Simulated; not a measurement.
**Geometry relaxation of GdCl3 (part 1 of 2)**

GdCl3 (P6₃/m, 8 atoms in the cell), computed with DFT PBE+U, scalar-relativistic, plane waves, PAW, Ueff = 6 eV on Gd f, spin-polarised.

The structure derives from an entry of the Crystallography Open Database. Figures and captions count atoms from 1; the log counts them from 0 in places.

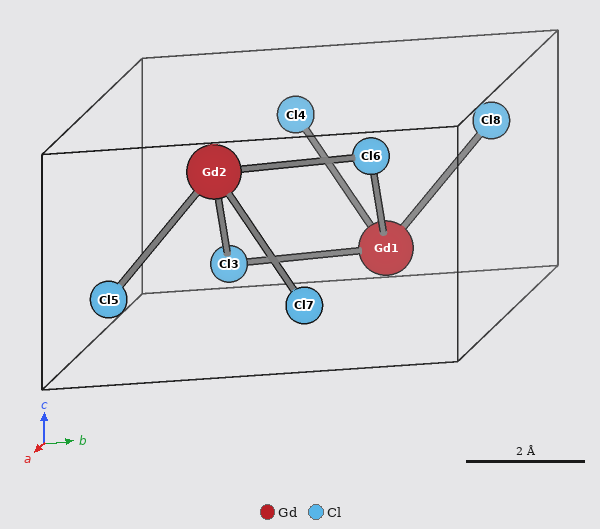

The structure as given in the input (ball-and-stick view of the cell of the calculation, seen slightly off an axis; atoms are numbered from 1 in the order of the input). Near neighbours in the crystal (not all of them lie inside the picture): Gd has 9 Cl at 2.82 to 2.91 Å; Cl has 3 Gd at 2.82 to 2.91 Å.

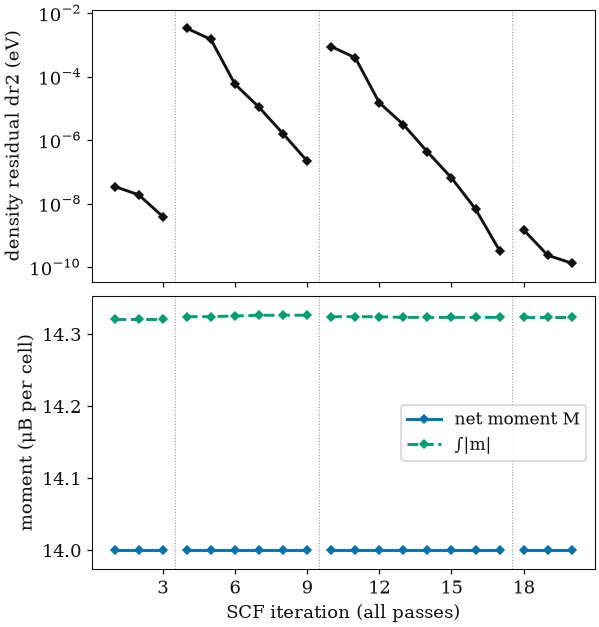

Convergence of the self-consistent field: density residual dr2 and magnetic moment against the SCF iteration. The dotted lines part the SCF passes of the relaxation: geometry steps, rejected trials and re-solves on a re-selected basis. The passes take 3, 6, 8 and 3 iterations. The net moment stays at 14.0 μB per cell.

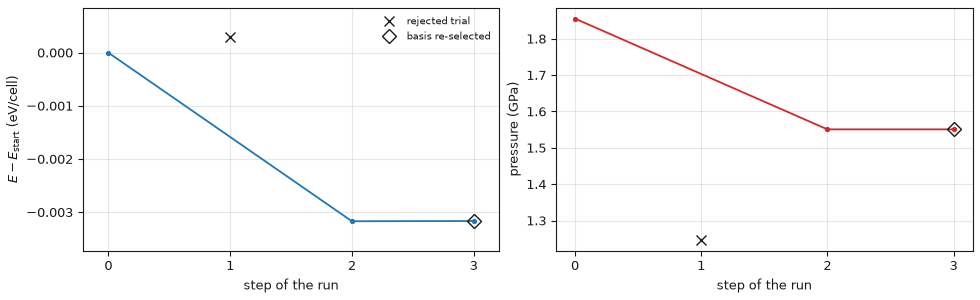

Progress of the relaxation, step by step (the first geometry is step 0 here and step 1 in the log). After 2 geometry steps the energy has fallen by 3.2 meV per cell of the calculation. The largest force component goes from 0.078 to 0.0019 eV/Å. The pressure goes from 1.86 to 1.55 GPa. The line search rejected the trial step at point 1 (counted from 0) and went back. The largest moves relative to the cell, 0.014 Å, are those of Cl3, Cl4, Cl5, Cl6, Cl7 and Cl8. Gd stays in place. Among the contacts that change: Gd1–Cl4 2.820 → 2.826 Å, Gd1–Cl3 2.911 → 2.916 Å. The space group stays P6_3/m (No. 176). A last SCF at the same geometry on a re-selected plane-wave basis shifts the energy by +0.0 meV per cell of the calculation. (Atoms are counted from 1 in the order of the input.)

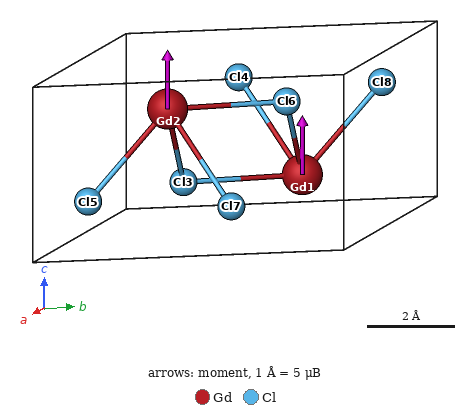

Magnetic moments of the sites as pink arrows (ball-and-stick view of the cell of the calculation, seen slightly off an axis; atoms are numbered from 1 in the order of the input); small moments hardly show. The run is collinear, so the axis drawn is arbitrary. Site moments: Gd1, Gd2 (6.99 μB). They are counted near the atoms and needn't add up to the moment of the cell.

The input and output of the run follow.

The input
```yaml
crystal:
  lattice:
    - [7.363, 0.0, 0.0]
    - [-3.6815, 6.3765450481, 0.0]
    - [0.0, 0.0, 4.105]
  atoms:
    - { symbol: Gd, position: [0.3333333333, 0.6666666667, 0.25], spin: 7.69 }
    - { symbol: Gd, position: [0.6666666667, 0.3333333333, 0.75], spin: 7.69 }
    - { symbol: Cl, position: [0.39, 0.3027, 0.25] }
    - { symbol: Cl, position: [0.0873, 0.39, 0.75] }
    - { symbol: Cl, position: [0.6973, 0.0873, 0.25] }
    - { symbol: Cl, position: [0.61, 0.6973, 0.75] }
    - { symbol: Cl, position: [0.9127, 0.61, 0.25] }
    - { symbol: Cl, position: [0.3027, 0.9127, 0.75] }
basis:
  ecutwfc: 420
  ecutrho_ratio: 4
kpoints:
  mp_grid: { grid: [4, 4, 6] }
hamiltonian:
  xc: pbe
  hubbard: { sites: [{ species: Gd, l: f, u_eff: 6.0 }] }
scf:
  occupations: { method: gaussian, width: 0.05 }
  lower_state_search: "off"
output:
  forces: true
  stress: true
  eigenvalues: true
  populations: true
magnetization:
  spin_polarized: true
relax:
  f_tol: 0.04
  max_steps: 40
  cell: { stress_tol: 0.4, fix: [volume] }
checkpoint:
  read: start.run
  write: ck
  compress: false
  write_wavefunctions: false
  write_every: 100000
```

Launch command:
```bash
dft run input.yaml --threads 4 --pin off --max-ram 10240MiB --backend cpu --events-out ev --progress --plain --runs-dir out
```

Log
```
Warning: checkpoint.read: spin seed differs: saved c6be77456d95…, current cbfa39496c04…; the loaded state replaces the seed-built initial guess (but the starting_ns of a DFT+U solve that opens without the state's occupation matrices), so the run may converge into the producing seed's basin, or, where the symmetry group that follows from this deck's starting moments and starting_ns does not hold the saved magnetisation, lose that magnetisation at its first build. Where atoms have moved since the state was saved, this difference can also decide whether moments are moved with them. A self-consistent run of this deck without the state starts from its starting moments and, under a DFT+U term, its starting_ns
Gd: projections on atomic orbitals take those of the free atom [Kr 4d10] 4f7 5s2 5p6 5d1 6s2, of charge +0.00 (hamiltonian.pseudopotentials.projection_atoms); the dataset's partial waves leave at most 2.5e-4 of an orbital's norm unspanned inside its sphere
Cl: projections on atomic orbitals take those of the free atom [Ne] 3s2 3p5, of charge +0.00 (hamiltonian.pseudopotentials.projection_atoms); the dataset's partial waves leave at most 2.1e-7 of an orbital's norm unspanned inside its sphere
Engine: dft, aarch64-unknown-linux-gnu
Pseudopotentials: kind: paw
Pseudopotential: Gd, paw, valence charge 18, recommended cutoff 420 eV (normal), Gd.paw
Pseudopotential: Cl, paw, valence charge 7, recommended cutoff 420 eV (normal), Cl.paw
Functional definition: PBE
  parameter kappa = 0.804
  parameter beta = 0.06672455060314922
  exchange = pbe_x(kappa = kappa, mu = beta*pi^2/3)
  correlation = pbe_c(beta = beta)
Crystal: 8 atoms, lattice volume = 192.732 Å³
Basis set: ecut = 420 eV, 3781 PW (Γ), exchange–correlation on 100×100×60 points (8 copies of the dense FFT grid, shifted against one another)
Bands: 57, of which v1, the nominal top of the filled ones, is band 39 counted from 1 (38 counted from 0)
Symmetry: 12 space group operations
Space group: P63/m (ITA 176), of the structure as read, at distance tolerance 5.8e-5 Å
Magnetic group: BNS 176.143 (UNI 1373), of the structure as read, at distance tolerance 5.8e-5 Å
k-points: 16 of 96
Non-local potential: Gd, projectors of the file, l = 0: 3, l = 1: 2, l = 2: 2, l = 3: 3
Non-local potential: Cl, projectors of the file, l = 0: 2, l = 1: 2, l = 2: 2
PAW form: soft (Blöchl's): semilocal exchange-correlation on the pseudo side does not see the compensation charge
PAW one-centre angular grid: Gd, 590 points (default); XC on 64 Gauss nodes
PAW one-centre angular grid: Cl, 110 points (default); XC on 64 Gauss nodes
Initial density: read from a saved state, or passed on in memory by an earlier SCF of this step, an earlier step, the calling program or the single point that the run made first
Starting moments: Σ|m| = 15.38 μB on 2 of 8 sites; this step starts from the density that it was given
Initial wavefunctions: pseudopotential atomic-orbital guess
Functional: x = pbe(κ = 0.804, μ = 0.2195149727645171), c = pbe(β = 0.06672455060314922)
iter 1 solved again at ethr=2.27e-7 eV; its pass at ethr=3.10e-3 eV (dr2=1.77e-4 eV) is discarded
SCF iter   1: F=—  HF=-25159.078367 eV  |F-HF|=—  |Δ(HF+E_count)|=         —  Δρ=2.11e-6 (↑2.11e-6 ↓2.02e-6)  dr2=3.44e-8  dr2_m=4.00e-10  M=14.000 μB ∫|m|=14.321 μB  β_m=0.30  ethr=2.27e-7  ⟨swp⟩=4.0  Hψ=12894  notcnv=0
eigensolver tolerance schedule: the retry pair's looser diagonalisation over-reported the residual by 5159.63 of it (diagonalisation noise at 0.61 of the residual, at the tolerance the schedule requests for it); recorded, not acted on — ethr = c·dr2/N_el stays at c = 1.0e-1
preconditioner: auto → Resta (q_TF=auto, 2.346 Å⁻¹)  ε∞=4.1  [insulator: Δε(μ)=4.056 eV  Ē_g=13.022 eV  σ=0.050 eV  W_gap=1.00  n_scr=44 (ndim 8)  ℏωp=23.0 eV  f_vac=0.097  D(μ)=0.00/eV (n_scr^D=0)  ε∞_Penn≈4.1]
spin=Collinear: Resta preconditioning applied to the charge; magnetization (m = ρ↑ − ρ↓) channel mixes plain (no charge-response kernel on spin).
SCF iter   2: F=—  HF=-25159.078140 eV  |F-HF|=—  |Δ(HF+E_count)|=   2.27e-4  Δρ=1.60e-6 (↑1.60e-6 ↓1.56e-6)  dr2=1.89e-8  dr2_m=1.05e-10  M=14.000 μB ∫|m|=14.321 μB  β_m=0.62  ethr=4.41e-11  ⟨swp⟩=8.5  Hψ=7255  notcnv=0
SCF iter   3: F=-25159.078140 eV  HF=-25159.078140 eV  |F-HF|=1.44e-9  |Δ(HF+E_count)|=   4.93e-9  Δρ=6.18e-7 (↑6.18e-7 ↓5.41e-7)  dr2=3.91e-9  dr2_m=5.77e-11  M=14.000 μB ∫|m|=14.321 μB  ethr=2.43e-11  ⟨swp⟩=2.0  Hψ=5049  notcnv=0
SCF 1 converged in 3 iterations: F = -25159.078140 eV  dr2 = 3.91e-9
  greatest PAW one-centre occupation: 0.998 electrons in one spin orbital (limit 2), on the Gd atom at site 1 (counted from 0), in its partial waves of l = 0
relax step   1: F+E_penalty+E_count = -25159.07813985 eV  Δ(F+E_penalty+E_count) = +0.000e0 eV  max|allowed force component| = 7.788e-2 eV/Å  Δτ_max = 0.0000 Å  P = +1.856 GPa  Ω = 192.732 Å³  fix = [volume]  reactions: volume +1.856 GPa  (3 SCF iters, dr2 threshold 1.00e-7 eV, accepted)
Initial density: handed on by an earlier stage of this run
Initial wavefunctions: those handed on with the density
iter 1 solved again at ethr=4.40e-6 eV; its pass at ethr=3.10e-3 eV (dr2=3.43e-3 eV) is discarded
SCF iter   1: F=—  HF=-25159.078946 eV  |F-HF|=—  |Δ(HF+E_count)|=         —  Δρ=6.64e-4 (↑6.64e-4 ↓6.03e-4)  dr2=3.31e-3  dr2_m=3.07e-5  M=14.000 μB ∫|m|=14.324 μB  β_m=0.30  ethr=4.40e-6  ⟨swp⟩=2.7  Hψ=7692  notcnv=0
preconditioner: auto → Resta (q_TF=auto, 2.346 Å⁻¹)  ε∞=4.1  [insulator: Δε(μ)=4.026 eV  Ē_g=12.985 eV  σ=0.050 eV  W_gap=1.00  n_scr=44 (ndim 8)  ℏωp=23.0 eV  f_vac=0.091  D(μ)=0.00/eV (n_scr^D=0)  ε∞_Penn≈4.1]
spin=Collinear: Resta preconditioning applied to the charge; magnetization (m = ρ↑ − ρ↓) channel mixes plain (no charge-response kernel on spin).
SCF iter   2: F=—  HF=-25159.078414 eV  |F-HF|=—  |Δ(HF+E_count)|=   5.32e-4  Δρ=4.51e-4 (↑4.51e-4 ↓4.06e-4)  dr2=1.48e-3  dr2_m=1.66e-5  M=14.000 μB ∫|m|=14.324 μB  β_m=0.59  ethr=4.24e-6  ⟨swp⟩=1.3  Hψ=1986  notcnv=0
SCF iter   3: F=—  HF=-25159.078070 eV  |F-HF|=—  |Δ(HF+E_count)|=   3.44e-4  Δρ=8.26e-5 (↑7.93e-5 ↓8.26e-5)  dr2=5.76e-5  dr2_m=4.06e-7  M=14.000 μB ∫|m|=14.325 μB  β_m=0.79  ethr=1.89e-6  ⟨swp⟩=2.0  Hψ=2400  notcnv=0
SCF iter   4: F=—  HF=-25159.077847 eV  |F-HF|=—  |Δ(HF+E_count)|=   2.23e-4  Δρ=3.34e-5 (↑3.34e-5 ↓2.20e-5)  dr2=1.08e-5  dr2_m=1.38e-7  M=14.000 μB ∫|m|=14.326 μB  β_m=0.71  ethr=7.38e-8  ⟨swp⟩=2.0  Hψ=2902  notcnv=0
SCF iter   5: F=—  HF=-25159.077844 eV  |F-HF|=—  |Δ(HF+E_count)|=   2.56e-6  Δρ=1.18e-5 (↑1.18e-5 ↓1.17e-5)  dr2=1.59e-6  dr2_m=1.34e-8  M=14.000 μB ∫|m|=14.326 μB  β_m=0.85  ethr=1.39e-8  ⟨swp⟩=2.5  Hψ=3104  notcnv=0
SCF iter   6: F=-25159.077845 eV  HF=-25159.077845 eV  |F-HF|=1.19e-7  |Δ(HF+E_count)|=   6.02e-7  Δρ=4.07e-6 (↑4.07e-6 ↓3.60e-6)  dr2=2.19e-7  dr2_m=5.73e-10  M=14.000 μB ∫|m|=14.326 μB  ethr=4.86e-10  ⟨swp⟩=6.4  Hψ=7351  notcnv=0
SCF 2 converged in 6 iterations: F = -25159.077845 eV  dr2 = 2.19e-7
relax step   2: F+E_penalty+E_count = -25159.07784518 eV  Δ(F+E_penalty+E_count) = +2.947e-4 eV  max|allowed force component| = 8.175e-2 eV/Å  Δτ_max = 0.0277 Å  P = +1.247 GPa  Ω = 192.732 Å³  energy of the carried Pulay correction = +5.120e-16 eV  fix = [volume]  (6 SCF iters, dr2 threshold 3.79e-7 eV, rejected (line search))
iter 1 solved again at ethr=1.18e-6 eV; its pass at ethr=3.10e-3 eV (dr2=9.17e-4 eV) is discarded
SCF iter   1: F=—  HF=-25159.081787 eV  |F-HF|=—  |Δ(HF+E_count)|=         —  Δρ=3.37e-4 (↑3.37e-4 ↓3.03e-4)  dr2=8.83e-4  dr2_m=1.50e-6  M=14.000 μB ∫|m|=14.324 μB  β_m=0.30  ethr=1.18e-6  ⟨swp⟩=2.9  Hψ=7625  notcnv=0
preconditioner: auto → Resta (q_TF=auto, 2.346 Å⁻¹)  ε∞=4.1  [insulator: Δε(μ)=4.042 eV  Ē_g=13.000 eV  σ=0.050 eV  W_gap=1.00  n_scr=44 (ndim 8)  ℏωp=23.0 eV  f_vac=0.094  D(μ)=0.00/eV (n_scr^D=0)  ε∞_Penn≈4.1]
spin=Collinear: Resta preconditioning applied to the charge; magnetization (m = ρ↑ − ρ↓) channel mixes plain (no charge-response kernel on spin).
SCF iter   2: F=—  HF=-25159.081638 eV  |F-HF|=—  |Δ(HF+E_count)|=   1.49e-4  Δρ=2.29e-4 (↑2.29e-4 ↓2.04e-4)  dr2=3.93e-4  dr2_m=9.04e-7  M=14.000 μB ∫|m|=14.324 μB  β_m=0.59  ethr=1.13e-6  ⟨swp⟩=1.1  Hψ=1878  notcnv=0
SCF iter   3: F=—  HF=-25159.081544 eV  |F-HF|=—  |Δ(HF+E_count)|=   9.40e-5  Δρ=4.24e-5 (↑4.07e-5 ↓4.24e-5)  dr2=1.50e-5  dr2_m=4.51e-8  M=14.000 μB ∫|m|=14.324 μB  β_m=0.79  ethr=5.04e-7  ⟨swp⟩=2.0  Hψ=2400  notcnv=0
SCF iter   4: F=—  HF=-25159.081540 eV  |F-HF|=—  |Δ(HF+E_count)|=   3.70e-6  Δρ=1.76e-5 (↑1.76e-5 ↓1.18e-5)  dr2=3.08e-6  dr2_m=3.60e-8  M=14.000 μB ∫|m|=14.323 μB  β_m=0.71  ethr=1.93e-8  ⟨swp⟩=2.0  Hψ=2875  notcnv=0
SCF iter   5: F=—  HF=-25159.081309 eV  |F-HF|=—  |Δ(HF+E_count)|=   2.32e-4  Δρ=6.03e-6 (↑6.03e-6 ↓6.01e-6)  dr2=4.24e-7  dr2_m=2.12e-9  M=14.000 μB ∫|m|=14.323 μB  β_m=0.85  ethr=3.95e-9  ⟨swp⟩=2.6  Hψ=3139  notcnv=0
SCF iter   6: F=—  HF=-25159.081309 eV  |F-HF|=—  |Δ(HF+E_count)|=   1.28e-7  Δρ=2.20e-6 (↑2.20e-6 ↓2.05e-6)  dr2=6.45e-8  dr2_m=1.22e-10  M=14.000 μB ∫|m|=14.323 μB  β_m=0.93  ethr=5.44e-10  ⟨swp⟩=2.0  Hψ=2620  notcnv=0
SCF iter   7: F=—  HF=-25159.081309 eV  |F-HF|=—  |Δ(HF+E_count)|=   2.70e-8  Δρ=7.14e-7 (↑7.14e-7 ↓7.13e-7)  dr2=6.71e-9  dr2_m=1.10e-11  M=14.000 μB ∫|m|=14.323 μB  β_m=0.92  ethr=8.27e-11  ⟨swp⟩=2.1  Hψ=2735  notcnv=0
SCF iter   8: F=-25159.081309 eV  HF=-25159.081309 eV  |F-HF|=7.24e-10  |Δ(HF+E_count)|=   4.87e-9  Δρ=1.99e-7 (↑1.99e-7 ↓1.92e-7)  dr2=3.28e-10  dr2_m=2.62e-12  M=14.000 μB ∫|m|=14.323 μB  ethr=6.56e-12  ⟨swp⟩=4.7  Hψ=5053  notcnv=0
SCF 3 converged in 8 iterations: F = -25159.081309 eV  dr2 = 3.28e-10
```

Cost: the PBE+U fixed-volume relaxation behind this (8 atoms in its input) took 43 s (wall time) on 4 threads of Arm Neoverse N1, with a peak memory of 0.83 GiB. The host was shared, and the program was a development build.
